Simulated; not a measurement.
**Yb4BPd2: density, localisation and related maps**

```xyz
7
Lattice="4.6408 0.0000 0.0000 0.0000 4.6408 0.0000 0.0000 0.0000 7.3414" Properties=species:S:1:pos:R:3 pbc="T T T"
Yb    0.0000    2.3204    6.3304
Yb    2.3204    0.0000    1.0109
Yb    2.3204    2.3204    3.6707
Yb    0.0000    0.0000    3.6707
B     2.3204    2.3204    0.0000
Pd    0.0000    2.3204    1.8102
Pd    2.3204    0.0000    5.5311
```

Space group P-4m2; a structure generated by program, which may or may not match a known phase; computed without spin polarisation; no Hubbard U on the f states and no spin–orbit coupling.

All numbers below come from DFT PBE, scalar-relativistic, plane waves, PAW.

The density is the valence pseudo-density of a PAW calculation; it isn't the true density close to the nuclei.

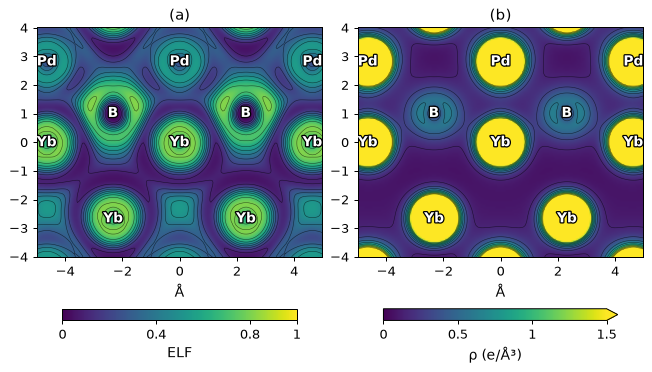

Figure 1. (a) ELF; (b) valence charge density (pseudo) on the (010) plane of the conventional cell.

> Interpret the plot.

The section cuts through Yb, B and Pd sites.
Yb–B (2.53 Å): ρ at the midpoint is about 0.3 e/Å³; the ELF peaks at about 0.75 in the valence shell of B, 0.8 Å from its nucleus, and is about 0.15 at the midpoint.
Yb–Pd (2.82 Å): the density is about 0.25 e/Å³ at the midpoint; the ELF is about 0.15 at the midpoint; no shared electron pair shows on this line.
B–Pd (2.94 Å): ρ is about 0.2 e/Å³ halfway; the ELF peaks at about 0.80 in the valence shell of B, 0.8 Å from its nucleus, and drops to about 0.15 between the two atoms.
Between the atoms the lowest density in this plane is 0.08 e/Å³.
The features right at Yb and Pd lie inside the PAW spheres, where the map follows smoothed inner orbitals and isn't to be read closely.

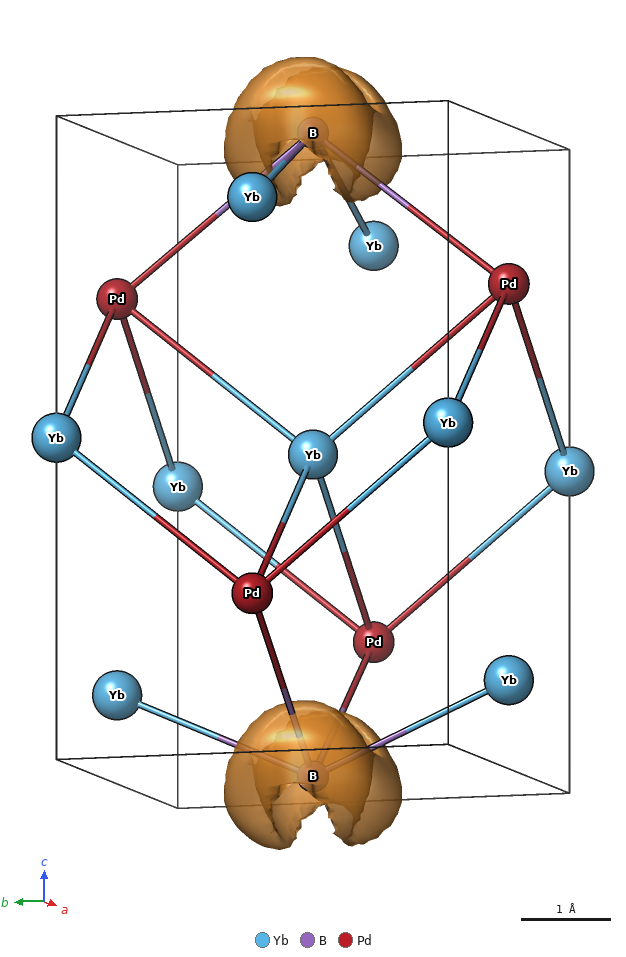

Figure 2. Isosurface of the electron localisation function at 0.75 (orange), seen at an oblique angle. Core shells and regions of very low density are left out. Sticks mark near contacts.

> Describe the localisation domains.

At this value the surface marks out one region wrapped around B (its valence shell), counted in one cell of 7 atoms. Regions shared between cells count once.

> Does the calculation give a band gap?

It is metallic or semimetallic at this level of theory: no gap opens.

> How much charge does the calculation move between the atoms?

Electrons move from Yb towards B and Pd. Bader charges: Yb +0.89 to +1.18, B −1.11 and Pd −1.54 e.

Cost: the PBE single point behind this (7 atoms in its input) took 12 min on one thread of Intel Xeon at 2.5 GHz (Skylake/Cascade Lake), with a peak memory of 1.2 GiB. The command was `dft run input.yaml --threads 1 --pin off --max-ram 2560MiB --backend cpu --events-out ev --progress --plain --runs-dir out`. The host was shared with other jobs. The program was a development build.
